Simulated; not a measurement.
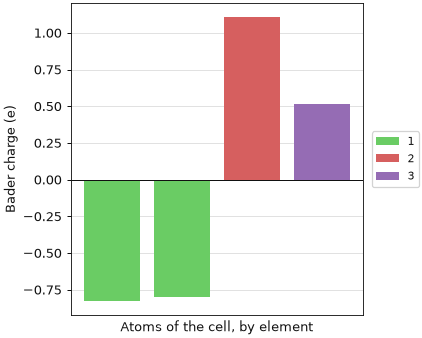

Bader charges of the atoms (positive: electrons lost).

Calculation on SbAsF₂, space group P4/mmm (No. 123), 4 atoms in the cell.

DFT PBE, scalar-relativistic, plane waves, PAW, no spin polarisation, 12×12×10 k mesh, 420 eV cutoff.

Which number is which element?

Answer. 1 is F; 2 is Sb; 3 is As. The Bader charges are Sb +1.11 e, As +0.52 e and F −0.81 e.

The structure is an invented one, so it need not be a known or stable phase.

Run time: the PBE single point behind this (4 atoms in its input) took 79 s (wall time) on one thread of Arm Neoverse V2, with a peak memory of 0.67 GiB. The host was shared with other jobs. The program was a development build.
